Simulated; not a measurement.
**Run report: Ti, single-point calculation**

- system: Ti (P-1, 2 atoms in the cell)
- method: DFT PBE, scalar-relativistic, plane waves, PAW, PAW set soft_1, no spin polarisation

The structure derives from an entry of the Crystallography Open Database. Figures and captions count atoms from 1; the log counts them from 0 in places.

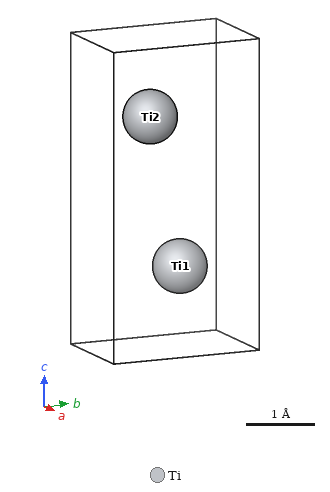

**Figure 1.** The structure as given in the input (ball-and-stick view of the cell of the calculation, seen slightly off an axis; atoms are numbered from 1 in the order of the input).

**Input**
```yaml
crystal:
  lattice:
    - [2.9382568838, 0.0, 0.0]
    - [-1.4691284419, 2.5446051042, 0.0]
    - [0.0, 0.0, 4.6505573013]
  atoms:
    - { symbol: Ti, position: [0.2822826574, 0.6666666667, 0.2386035164] }
    - { symbol: Ti, position: [0.7177173426, 0.3333333333, 0.7613964836] }
basis:
  ecutwfc: 520.0
kpoints:
  mp_grid: { grid: [18, 18, 10] }
hamiltonian:
  xc: pbe
  pseudopotentials: { kind: paw, paw: { folder: soft_1 } }
scf:
  occupations: { method: gaussian, width: 0.15 }
output:
  forces: true
  stress: true
  eigenvalues: true
  write_density: true
  write_potential: true
  elf: true
  volumetric_format: npy
```

Hardware: 1 thread of Arm Neoverse N1, 98 GiB of memory available, shared host.

Run as:
```bash
dft run input.yaml --threads 1 --pin off --max-ram 2048MiB --backend cpu --events-out ev --progress --plain --runs-dir out
```

**What the program printed**
```
Engine: dft, aarch64-unknown-linux-gnu
Pseudopotentials: kind: paw
Pseudopotential: Ti, paw, valence charge 12, recommended cutoff 420 eV (normal), [file]
Functional definition: PBE
  parameter kappa = 0.804
  parameter beta = 0.06672455060314922
  exchange = pbe_x(kappa = kappa, mu = beta*pi^2/3)
  correlation = pbe_c(beta = beta)
Crystal: 2 atoms, lattice volume = 34.771 Å³
Basis set: ecut = 520 eV, 965 PW (Γ), exchange–correlation on 48×48×72 points (8 copies of the dense FFT grid, shifted against one another)
Bands: 16, of which v1, the nominal top of the filled ones, is band 12 counted from 1 (11 counted from 0)
Symmetry: 2 space group operations
Space group: P-1 (ITA 2), of the structure as read, at distance tolerance 3.3e-5 Å
k-points: 1624 of 3240
Non-local potential: Ti, projectors of the file, l = 0: 3, l = 1: 2, l = 2: 3, l = 3: 1
PAW form: soft (Blöchl's): semilocal exchange-correlation on the pseudo side does not see the compensation charge
PAW one-centre angular grid: Ti, 590 points (default); XC on 64 Gauss nodes
Initial density: superposition of atomic densities (chi_scale 0.1, normalization cell)
Initial wavefunctions: pseudopotential atomic-orbital guess
Functional: x = pbe(κ = 0.804, μ = 0.2195149727645171), c = pbe(β = 0.06672455060314922)
SCF iter   1: F=—  HF=-4999.669472 eV  |F-HF|=—  |Δ(HF+E_count)|=         —  Δρ=5.73e-2  dr2=1.29e0  ethr=3.10e-3  ⟨swp⟩=3.2  Hψ=98734  notcnv=0
preconditioner: auto → none  [metal: Δε(μ)=0.001 eV  Ē_g=3.141 eV  σ=0.150 eV  W_gap=0.00  n_scr=8 (ndim 8)  ℏωp=17.8 eV  f_vac=0.000  D(μ)=2.31/eV (n_scr^D=22)  sad-step TF]
SCF iter   2: F=—  HF=-4999.377356 eV  |F-HF|=—  |Δ(HF+E_count)|=   2.92e-1  Δρ=2.92e-2  dr2=3.68e-1  ethr=3.10e-3  ⟨swp⟩=2.5  Hψ=50222  notcnv=0  defer=4
SCF iter   3: F=—  HF=-4999.278895 eV  |F-HF|=—  |Δ(HF+E_count)|=   9.85e-2  Δρ=4.57e-3  dr2=2.77e-2  ethr=1.53e-3  ⟨swp⟩=2.1  Hψ=40204  notcnv=0  defer=4
SCF iter   4: F=—  HF=-4999.277202 eV  |F-HF|=—  |Δ(HF+E_count)|=   1.69e-3  Δρ=3.46e-3  dr2=1.67e-2  ethr=1.16e-4  ⟨swp⟩=2.0  Hψ=40386  notcnv=0  defer=4
SCF iter   5: F=—  HF=-4999.273715 eV  |F-HF|=—  |Δ(HF+E_count)|=   3.49e-3  Δρ=1.17e-3  dr2=1.80e-3  ethr=6.96e-5  ⟨swp⟩=2.0  Hψ=33672  notcnv=0  defer=4
SCF iter   6: F=—  HF=-4999.273340 eV  |F-HF|=—  |Δ(HF+E_count)|=   3.75e-4  Δρ=2.08e-4  dr2=4.60e-5  ethr=7.50e-6  ⟨swp⟩=2.0  Hψ=32881  notcnv=0  defer=4
SCF iter   7: F=—  HF=-4999.273340 eV  |F-HF|=—  |Δ(HF+E_count)|=   2.19e-8  Δρ=1.55e-5  dr2=1.92e-7  ethr=1.92e-7  ⟨swp⟩=2.1  Hψ=35091  notcnv=0  defer=4
SCF iter   8: F=-4999.273340 eV  HF=-4999.273340 eV  |F-HF|=7.63e-10  |Δ(HF+E_count)|=   4.24e-8  Δρ=2.68e-6  dr2=1.53e-9  ethr=4.17e-10  ⟨swp⟩=7.1  Hψ=158387  notcnv=0
SCF 1 converged in 8 iterations: F = -4999.273340 eV  dr2 = 1.53e-9
  greatest PAW one-centre occupation: 0.999 electrons in one spin orbital (limit 2), on the Ti atom at site 1 (counted from 0), in its partial waves of l = 0
SCF converged after 8 iterations
Free energy (F): -4999.273340 eV
Harris-Foulkes:  -4999.273340 eV  (|F-HF|=7.63e-10)
Internal energy: -4999.244216 eV  (E = F + TS)
E sigma→0 (E₀):  -4999.258778 eV
Entropy (-TS):   -0.029124 eV (-14.562 meV/atom)
Fermi energy:    13.205944 eV
--- Per-component energies (eV) ---
  E_band       = -317.344706
  E_kinetic    = 562.657609
  E_local      = -1758.591256  (includes V_loc(G=0)·N_el)
  E_nonlocal   = 121.181364
  E_hartree    = 698.246769
  E_xc         = -232.341205
  E_vxc        = -290.939720  (∫ρ·V_xc dr)
  E_paw        = -2084.523949  (= ΣΔE_a)
  E_vpaw       = -348.146132  (= ΣTr[D̂ρ^β])
  E_aug_tail   = -0.000056  (compensation charges beyond the density's cutoff)
  E_ewald      = -2305.873490
  E_smearing   = -0.029124  (= −TS)
  E_closure    = -0.000000  (closes the sum)
  Σ components = -4999.273340   (vs F -4999.273340, Δ=0.00e0)
--- Forces (eV/Å), atoms counted from 1 ---
  atom   1  Ti     0.35587182     0.03073142     0.37280242
  atom   2  Ti    -0.35587182    -0.03073142    -0.37280242
  max |Σ_I F_I| component: 0.00e0 eV/Å
--- Stress (GPa, compression-positive) ---
       -0.021719       3.470027       0.855730
        3.470026      -1.055621       0.318517
        0.855731       0.318518       1.576977
  P = ⅓ Tr σ = 0.1665 GPa (1.665 kbar)
--- Band table (eV; the first three rows and the last of 1624) ---
  k-point 0: bands = ["-43.5330", "-43.3756", "-20.1596", "-19.5357", "-19.4579", "-19.4342", "-19.3862", "-19.3549", "7.1098", "10.6060", "13.6502", "13.9417", "14.1714", "14.2138", "14.3936", "14.6041"]
  k-point 1: bands = ["-43.5297", "-43.3791", "-20.1426", "-19.5335", "-19.4583", "-19.4349", "-19.3993", "-19.3614", "7.1943", "10.5625", "13.5781", "13.9165", "14.0411", "14.2041", "14.3934", "14.6347"]
  k-point 2: bands = ["-43.5201", "-43.3889", "-20.0935", "-19.5307", "-19.4650", "-19.4401", "-19.4306", "-19.3743", "7.4427", "10.4032", "13.3645", "13.8572", "13.8913", "14.1084", "14.2953", "14.6705"]
  k-point 1623: bands = ["-43.4017", "-43.3644", "-19.9989", "-19.9969", "-19.6735", "-19.5991", "-19.5691", "-19.4935", "10.8404", "10.9555", "12.1070", "12.3539", "14.4085", "14.4212", "15.0339", "15.3682"]
```

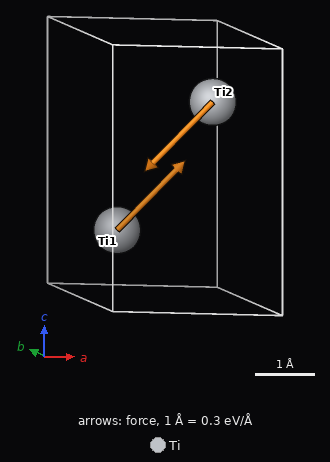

**Figure 2.** Forces on the atoms as orange arrows (ball-and-stick view of the cell of the calculation, seen slightly off an axis; atoms are numbered from 1 in the order of the input). The largest act on Ti1, Ti2 (0.52 eV/Å). The geometry is not a stationary point of this energy.

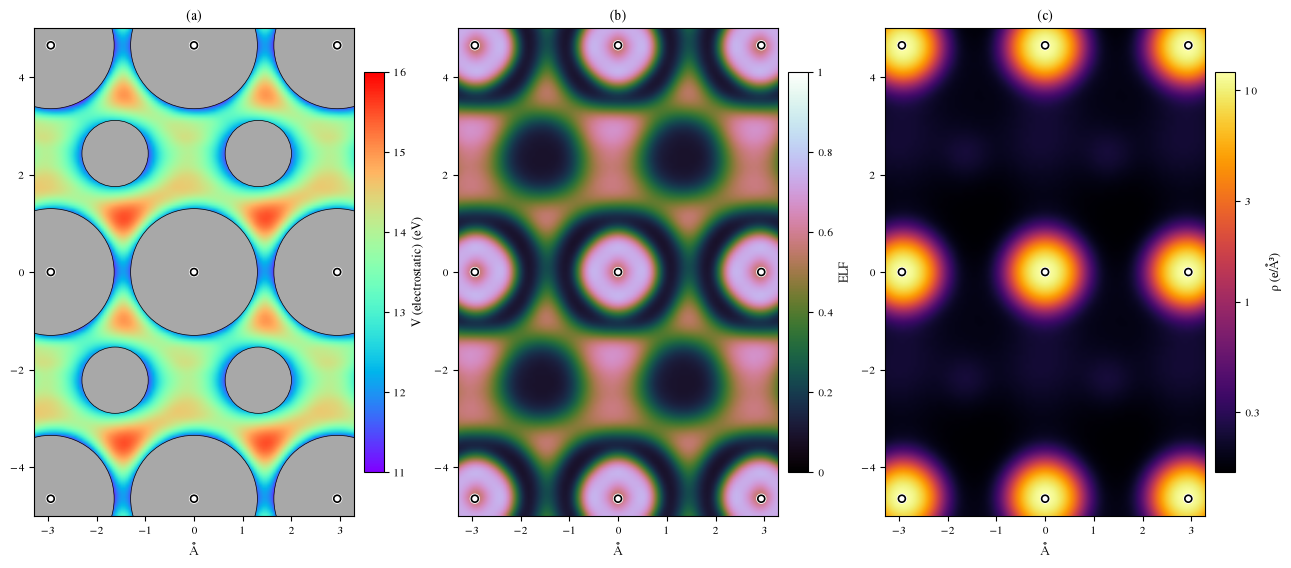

**Figure 3.** (a) electrostatic potential (local pseudopotential plus Hartree) felt by an electron; (b) ELF; (c) valence electron density on the (100) plane of the conventional cell. Circles mark the nuclei in the plane (Ti). Grey discs, where drawn, cover atomic cores. The section cuts through Ti sites. Ti–Ti (2.94 Å): the density is about 0.18 e/Å³ at the midpoint; the ELF is about 0.25 at the midpoint (no localised pair between them). Away from the nuclei the density in this plane falls to 0.16 e/Å³ at its lowest. The strong features right at Ti lie inside the PAW spheres (semicore, d or f shells) and say nothing about bonding. Outside the cores the potential energy rises away from the atoms and is highest about 1.7 Å from the nearest atoms; outside the discs it spans about 4 eV, and its zero is arbitrary. In a PAW calculation such maps are meaningful between the atoms, not at the nuclei.

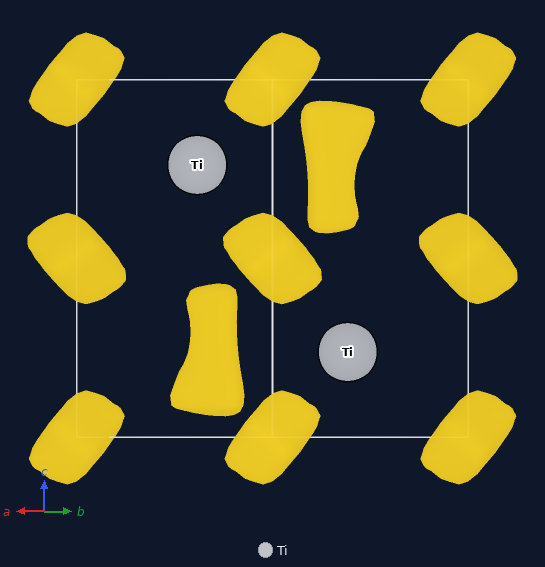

**Figure 4.** Isosurface of the ELF at 0.55 (yellow), seen along [110]. Core shells and regions of very low density are left out. Sticks mark near contacts. The outline is the cell set on symmetry axes. Profiles from the grid: Ti–Ti (2.65 Å): the ELF is about 0.15 at the midpoint (no shared electron pair). Ti–Ti (2.81 Å): the ELF is about 0.20 at the midpoint (no shared electron pair).

**Results in brief**

| quantity | value |
| --- | --- |
| outcome | converged |
| space group (tolerance 0.01 Å) | P-1 (2) |
| electrons treated | 24 |
| free energy | −4999.2733 eV |
| Fermi energy | 13.206 eV |
| gap on the k-point mesh | none (metallic) |
| pressure | 0.17 GPa |
| largest force (length of the vector) | 0.516 eV/Å |
| wall time | 2.3 min |
| peak memory | 1.1 GiB |
